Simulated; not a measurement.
# Li₃MnO₄: which moments are parallel?

Li₃MnO₄, triclinic, space group P1 (No. 1). Collinear spins, PBEsol+U. Red arrows stand for moments up, blue ones for moments down; the arrows' direction in space is only a way to draw them. Other atoms are drawn small. Thin lines mark a cell that repeats in the calculation.

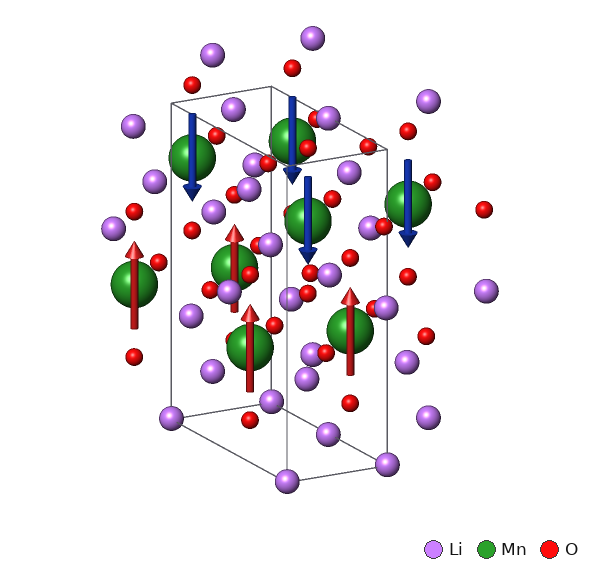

The Mn atoms carry 2.70 μB each, as the program attributes them to the atoms. Weaker moments, up to 0.33 μB on O, have no arrow. Counted once each, as many moments point up as down, so the order is antiferromagnetic; the picture shows some atoms more than once. Seen from any one Mn atom, both Mn at 2.85 Å are parallel; all four Mn at 5.08 Å are antiparallel; both Mn at 5.71 Å are parallel. One run doesn't tell whether another order has a lower energy.

The run (SCF, PBEsol+U, spin-polarised, Li3MnO4, 16 atoms, k-mesh 12×3×6, cutoff 420 eV) took 59 s on 4 threads of Arm Neoverse V1, shared host.
